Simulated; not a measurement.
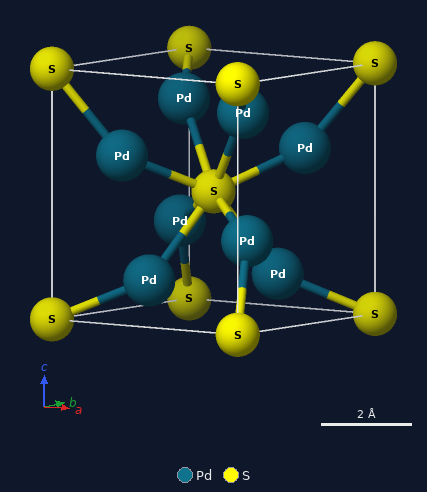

**Figure 1.** The input geometry (ball-and-stick view of the cell of the calculation, seen at an oblique angle).

## Run report: Pd₄S (charge −0.5), single-point calculation

- system: Pd₄S (P-42₁c, 10 atoms in the cell, total charge −0.5)
- method: DFT r2SCAN, scalar-relativistic, plane waves, PAW, no spin polarisation

The structure derives from a Materials Project entry.

**The input**
```yaml
crystal:
  lattice:
    - [5.15464127, 0.0, 0.0]
    - [0.0, 5.15464127, 0.0]
    - [0.0, 0.0, 5.62810205]
  atoms:
    - { symbol: Pd, position: [0.76813266, 0.35236268, 0.84217422] }
    - { symbol: Pd, position: [0.85236268, 0.26813266, 0.34217422] }
    - { symbol: Pd, position: [0.14763732, 0.73186734, 0.34217422] }
    - { symbol: Pd, position: [0.64763732, 0.76813266, 0.15782578] }
    - { symbol: Pd, position: [0.26813266, 0.14763732, 0.65782578] }
    - { symbol: Pd, position: [0.73186734, 0.85236268, 0.65782578] }
    - { symbol: Pd, position: [0.23186734, 0.64763732, 0.84217422] }
    - { symbol: Pd, position: [0.35236268, 0.23186734, 0.15782578] }
    - { symbol: S, position: [0.5, 0.5, 0.5] }
    - { symbol: S, position: [0.0, 0.0, 0.0] }
total_charge: -0.5
basis:
  ecutwfc: 500
  fft_grid_basis: typed
kpoints:
  mp_grid: { grid: [6, 6, 6] }
hamiltonian:
  xc: r2scan
scf:
  occupations: { method: gaussian, width: 0.05 }
output:
  forces: true
  stress: true
  eigenvalues: true
  bader: true
  write_density: true
  volumetric_format: npy
```

Run on 2 threads of Arm Neoverse V1, 24 GiB of memory available, shared host.

Run as:
```bash
dft run input.yaml --threads 2 --pin off --max-ram 4096MiB --backend cpu --events-out ev --progress --plain --runs-dir out
```

**What the program printed**
```
Engine: dft, aarch64-unknown-linux-gnu
Pseudopotentials: kind: paw
Pseudopotential: Pd, paw, valence charge 18, recommended cutoff 500 eV (meta_gga), Pd.paw
Pseudopotential: S, paw, valence charge 6, recommended cutoff 500 eV (meta_gga), S.paw
Functional definition: r2SCAN
  parameter k0 = 0.174
  parameter k1 = 0.065
  parameter a1 = 4.9479
  exchange = r2scan_x(k0 = k0, k1 = k1, a1 = a1)
  correlation = r2scan_c
Crystal: 10 atoms, lattice volume = 149.541 Å³
Basis set: ecut = 500 eV, 3801 PW (Γ), exchange–correlation on 160×160×180 points (64 copies of the dense FFT grid, shifted against one another)
Bands: 94, of which v1, the nominal top of the filled ones, is band 78 counted from 1 (77 counted from 0)
Symmetry: 8 space group operations
Space group: P-421c (ITA 114), of the structure as read, at distance tolerance 5.3e-5 Å
k-points: 40 of 216 (time reversal used)
Non-local potential: Pd, projectors of the file, l = 0: 2, l = 1: 2, l = 2: 2, l = 3: 1
Non-local potential: S, projectors of the file, l = 0: 2, l = 1: 2, l = 2: 2
PAW form: soft (Blöchl's): semilocal exchange-correlation on the pseudo side does not see the compensation charge
PAW frozen core: Pd, regenerated for the run's functional (the file was generated under x = pbe(κ = 0.804, μ = 0.2195149727645171), c = pbe(β = 0.06672455060314922))
PAW frozen core: S, regenerated for the run's functional (the file was generated under x = pbe(κ = 0.804, μ = 0.2195149727645171), c = pbe(β = 0.06672455060314922))
PAW one-centre angular grid: Pd, 590 points (default); XC on 160 Gauss nodes
PAW one-centre angular grid: S, 302 points (default); XC on 160 Gauss nodes
Initial density: superposition of atomic densities (neutral atoms scaled as one to the charged cell's electrons: chi_scale 0, normalization atom), corrected by the library's trained network
Initial wavefunctions: pseudopotential atomic-orbital guess
Functional: x = r2scan, c = r2scan; τ floored in thin density (d = 2e-4 eV/Å³)
SCF iter   1: F=—  HF=-57690.808436 eV  |F-HF|=—  |Δ(HF+E_count)|=         —  Δρ=1.62e-2  dr2=1.33e-1  dr2_τ=6.57e-2  ethr=1.77e-3  ⟨swp⟩=5.9  Hψ=14244  notcnv=0  defer=77
preconditioner: auto → Kerker (q_TF=auto, 2.749 Å⁻¹)  [metal: Δε(μ)=0.012 eV  Ē_g=8.955 eV  σ=0.050 eV  W_gap=0.13  n_scr=56 (ndim 8)  ℏωp=29.2 eV  f_vac=0.000  D(μ)=8.12/eV (n_scr^D=80)]
SCF iter   2: F=—  HF=-57690.909310 eV  |F-HF|=—  |Δ(HF+E_count)|=   1.01e-1  Δρ=7.55e-3  dr2=2.44e-2  dr2_τ=1.79e-3  ethr=8.47e-5  ⟨swp⟩=2.0  Hψ=6481  notcnv=0  defer=355
SCF iter   3: F=—  HF=-57690.918339 eV  |F-HF|=—  |Δ(HF+E_count)|=   9.03e-3  Δρ=2.19e-3  dr2=5.48e-3  dr2_τ=2.12e-4  ethr=1.56e-5  ⟨swp⟩=3.0  Hψ=6688  notcnv=0  defer=355
SCF iter   4: F=—  HF=-57690.919092 eV  |F-HF|=—  |Δ(HF+E_count)|=   7.53e-4  Δρ=1.34e-3  dr2=2.14e-3  dr2_τ=1.83e-4  ethr=3.50e-6  ⟨swp⟩=2.0  Hψ=5788  notcnv=0  defer=355
SCF iter   5: F=—  HF=-57690.918854 eV  |F-HF|=—  |Δ(HF+E_count)|=   2.38e-4  Δρ=2.93e-4  dr2=1.13e-4  dr2_τ=5.46e-6  ethr=1.37e-6  ⟨swp⟩=2.0  Hψ=4903  notcnv=0  defer=355
SCF iter   6: F=—  HF=-57690.918887 eV  |F-HF|=—  |Δ(HF+E_count)|=   3.30e-5  Δρ=5.53e-5  dr2=5.53e-6  dr2_τ=3.13e-7  ethr=7.23e-8  ⟨swp⟩=2.0  Hψ=5252  notcnv=0  defer=355
SCF iter   7: F=—  HF=-57690.918670 eV  |F-HF|=—  |Δ(HF+E_count)|=   2.17e-4  Δρ=1.50e-5  dr2=4.31e-7  dr2_τ=1.43e-8  ethr=3.53e-9  ⟨swp⟩=2.0  Hψ=5193  notcnv=0  defer=355
SCF iter   8: F=-57690.918670 eV  HF=-57690.918670 eV  |F-HF|=9.92e-9  |Δ(HF+E_count)|=   3.42e-7  Δρ=3.30e-6  dr2=2.01e-8  dr2_τ=7.97e-10  ethr=6.39e-11  ⟨swp⟩=8.9  Hψ=15734  notcnv=0
SCF 1 converged in 8 iterations: F = -57690.918670 eV  dr2 = 2.01e-8
  greatest PAW one-centre occupation: 1.004 electrons in one spin orbital (limit 2), on the Pd atom at site 6 (counted from 0), in its partial waves of l = 0
```

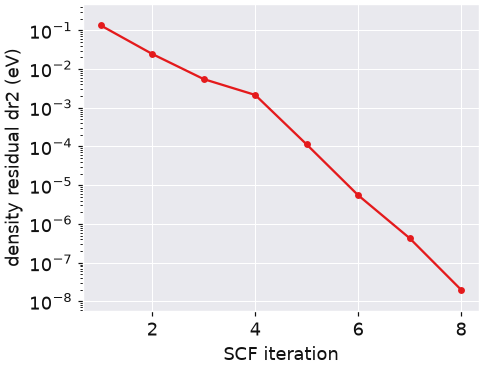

**Figure 2.** Convergence of the self-consistent field: density residual dr2 against the SCF iteration. The residual falls at every step.

```
SCF converged after 8 iterations
Free energy (F): -57690.918670 eV
Harris-Foulkes:  -57690.918670 eV  (|F-HF|=9.92e-9)
Internal energy: -57690.908632 eV  (E = F + TS)
E sigma→0 (E₀):  -57690.913651 eV
Entropy (-TS):   -0.010038 eV (-1.004 meV/atom)
Fermi energy:    17.860769 eV
--- Per-component energies (eV) ---
  E_band       = -1403.057092
  E_kinetic    = 4361.051847
  E_local      = -15799.440513  (includes V_loc(G=0)·N_el)
  E_nonlocal   = 1808.601667
  E_hartree    = 6472.467752
  E_xc         = -1472.267233
  E_vxc        = -2058.498805  (∫ρ·V_xc dr)
  E_paw        = -31405.312910  (= ΣΔE_a)
  E_vpaw       = -2805.878909  (= ΣTr[D̂ρ^β])
  E_aug_tail   = 0.000868  (compensation charges beyond the density's cutoff)
  E_vtau       = 146.175873  (kinetic-family band-sum trace: ∫τ·v_τ [+ j·A + Jᵃ·Aᵃ] dr)
  E_ewald      = -21652.173883
  E_core_change = -3.836226  (= ΣΔE_core)
  E_smearing   = -0.010038  (= −TS)
  E_closure    = -0.000000  (closes the sum)
  E_deformation_potential = -11.077437  (in the stress; not in F)
  Σ components = -57690.918670   (vs F -57690.918670, Δ=0.00e0)
--- Forces (eV/Å), atoms counted from 1 ---
  atom   1  Pd    -0.01498560    -0.03779847    -0.01258095
  atom   2  Pd    -0.03779847    -0.01498560    -0.01258095
  atom   3  Pd     0.03779847     0.01498560    -0.01258095
  atom   4  Pd     0.03779847    -0.01498560     0.01258095
  atom   5  Pd    -0.01498560     0.03779847     0.01258095
  atom   6  Pd     0.01498560    -0.03779847     0.01258095
  atom   7  Pd     0.01498560     0.03779847    -0.01258095
  atom   8  Pd    -0.03779847     0.01498560     0.01258095
  atom   9  S      0.00000000    -0.00000000     0.00000000
  atom  10  S      0.00000000     0.00000000     0.00000000
  max |Σ_I F_I| component: 2.43e-17 eV/Å
--- Stress (GPa, compression-positive) ---
        0.860605       0.000000       0.000000
        0.000000       0.860605      -0.000000
        0.000000      -0.000000       0.200627
  P = ⅓ Tr σ = 0.6406 GPa (6.406 kbar)
--- Band table (eV; the first three rows and the last of 40) ---
  k-point 0: bands = ["-68.6803", "-68.6574", "-68.6565", "-68.6565", "-68.6459", "-68.6443", "-68.6418", "-68.6418", "-33.9096", "-33.8704", "-33.8588", "-33.8588", "-33.8102", "-33.7938", "-33.7938", "-33.7545", "-33.6118", "-33.5836", "-33.5694", "-33.5694", "-33.5250", "-33.5005", "-33.4948", "-33.4469", "-33.4469", "-33.4299", "-33.4172", "-33.4032", "-33.3949", "-33.3949", "-33.3741", "-33.3741", "1.6648", "2.4907", "10.0852", "10.0852", "10.1248", "10.9674", "11.6346", "11.6346", "12.3354", "13.3851", "13.4981", "13.5547", "13.5797", "13.5797", "14.0629", "14.1087", "14.1695", "14.1695", "14.4967", "14.6287", "14.6287", "14.6814", "14.7446", "15.0434", "15.0434", "15.0819", "15.1006", "15.2888", "15.3530", "15.4715", "15.4715", "15.6106", "15.9306", "15.9816", "15.9948", "15.9948", "16.4772", "16.4772", "16.7336", "17.0482", "17.0482", "17.2327", "17.2726", "17.2730", "17.8877", "17.8877", "18.1015", "18.4441", "18.8593", "18.9545", "18.9545", "23.7419", "23.7419", "24.3338", "24.3509", "24.4441", "24.6752", "24.6752", "25.1405", "26.0303", "26.0488", "26.0488"]
  k-point 1: bands = ["-68.6790", "-68.6596", "-68.6560", "-68.6560", "-68.6451", "-68.6441", "-68.6423", "-68.6423", "-33.9072", "-33.8733", "-33.8578", "-33.8578", "-33.8057", "-33.7937", "-33.7937", "-33.7571", "-33.6024", "-33.5816", "-33.5635", "-33.5635", "-33.5347", "-33.5010", "-33.4909", "-33.4554", "-33.4554", "-33.4286", "-33.4209", "-33.4077", "-33.3926", "-33.3926", "-33.3749", "-33.3749", "1.7171", "2.4314", "10.1649", "10.1649", "10.1942", "10.8824", "11.5255", "11.5255", "12.5125", "13.4279", "13.4408", "13.5390", "13.5390", "13.7297", "13.9453", "14.0612", "14.2277", "14.2277", "14.4198", "14.6880", "14.7239", "14.7239", "14.7388", "14.9222", "14.9778", "14.9778", "15.0950", "15.2330", "15.3639", "15.4935", "15.4935", "15.6224", "15.8568", "16.0012", "16.0190", "16.0190", "16.5202", "16.5202", "16.6679", "16.7268", "17.0774", "17.0774", "17.1753", "17.2643", "17.7143", "17.7143", "18.7017", "18.8945", "18.8945", "18.9274", "19.2390", "23.2643", "23.4711", "23.4711", "23.7305", "24.4302", "24.8536", "24.8536", "26.1289", "26.1447", "26.2898", "26.2898"]
  k-point 2: bands = ["-68.6755", "-68.6646", "-68.6549", "-68.6549", "-68.6440", "-68.6438", "-68.6434", "-68.6434", "-33.9005", "-33.8811", "-33.8560", "-33.8560", "-33.7937", "-33.7936", "-33.7936", "-33.7651", "-33.5781", "-33.5753", "-33.5501", "-33.5482", "-33.5482", "-33.5190", "-33.4753", "-33.4753", "-33.4744", "-33.4351", "-33.4249", "-33.4144", "-33.3884", "-33.3884", "-33.3768", "-33.3768", "1.8616", "2.2731", "10.3643", "10.3732", "10.3732", "10.7240", "11.2635", "11.2635", "12.8761", "13.4288", "13.5011", "13.5011", "13.5138", "13.6671", "13.9713", "14.0428", "14.2473", "14.2473", "14.3498", "14.4753", "14.7452", "14.8355", "14.8355", "14.8458", "14.9248", "15.0215", "15.0215", "15.0849", "15.2916", "15.5427", "15.5427", "15.5855", "15.9234", "15.9457", "16.0905", "16.0905", "16.5417", "16.5417", "16.5820", "16.6312", "16.9273", "17.0420", "17.0536", "17.0536", "17.4777", "17.4777", "18.7458", "18.7458", "19.5140", "19.8859", "19.9840", "21.9425", "23.1752", "23.3212", "23.3212", "24.4499", "24.4499", "24.7018", "25.5153", "26.0225", "26.5881", "27.5344"]
  k-point 39: bands = ["-68.6562", "-68.6562", "-68.6556", "-68.6556", "-68.6556", "-68.6556", "-68.6449", "-68.6449", "-33.8527", "-33.8527", "-33.8277", "-33.8277", "-33.8149", "-33.8149", "-33.8149", "-33.8149", "-33.5473", "-33.5473", "-33.5473", "-33.5473", "-33.5471", "-33.5471", "-33.4757", "-33.4757", "-33.4395", "-33.4395", "-33.4395", "-33.4395", "-33.3950", "-33.3950", "-33.3937", "-33.3937", "2.1192", "2.1192", "10.5671", "10.5671", "10.7140", "10.7140", "10.7140", "10.7140", "13.4350", "13.4350", "13.6126", "13.6126", "13.6126", "13.6126", "13.6944", "13.6944", "14.2571", "14.2571", "14.2571", "14.2571", "14.3508", "14.3508", "14.5394", "14.5394", "15.2667", "15.2667", "15.4301", "15.4301", "15.4301", "15.4301", "15.7224", "15.7224", "16.3661", "16.3661", "16.3661", "16.3661", "16.4669", "16.4669", "16.6591", "16.6591", "17.0061", "17.0061", "17.0061", "17.0061", "17.1241", "17.1241", "17.5343", "17.5343", "20.7559", "20.7559", "21.4551", "21.4551", "21.4551", "21.4551", "22.8999", "22.8999", "27.0203", "27.0203", "27.1327", "27.1327", "27.6099", "27.6099"]
--- Bader charges: 10 sites ---
  site symbol  charge [e]  shift [e]
     0     Pd      0.0345     0.0039
     1     Pd      0.0345     0.0039
     2     Pd      0.0345     0.0039
     3     Pd      0.0345     0.0039
     4     Pd      0.0345     0.0039
     5     Pd      0.0345     0.0039
     6     Pd      0.0345     0.0039
     7     Pd      0.0345     0.0039
     8      S     -0.3881     0.0156
     9      S     -0.3881     0.0156
  estimated error of the sums over rays = 3.3e-4 e
```

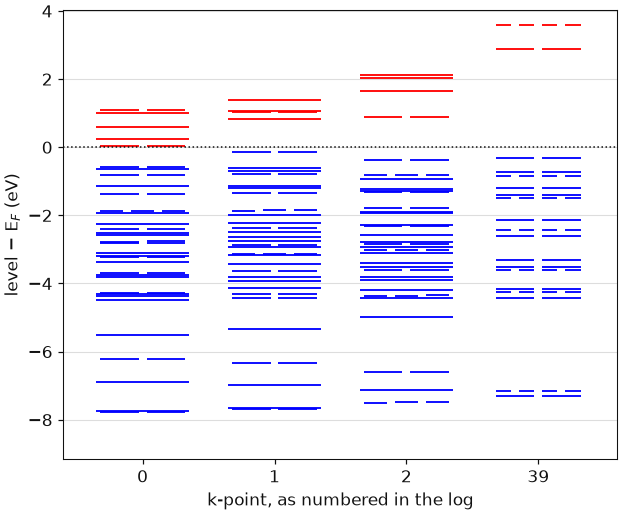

**Figure 3.** Kohn–Sham levels near the Fermi level (dotted) at the few k-points that the log prints; levels within 0.02 eV of each other stand side by side. The system is metallic on the full mesh.

**Results in brief**

```csv
quantity,value
outcome,converged
space group (tolerance 0.01 Å),P-42₁c (114)
electrons treated,156.500
free energy,−57690.9187 eV
Fermi energy,17.861 eV
gap on the k-point mesh,none (metallic)
pressure,0.64 GPa
largest force (length of the vector),0.043 eV/Å
wall time,94 s (CPU time 3.1 min)
peak memory,0.94 GiB
```
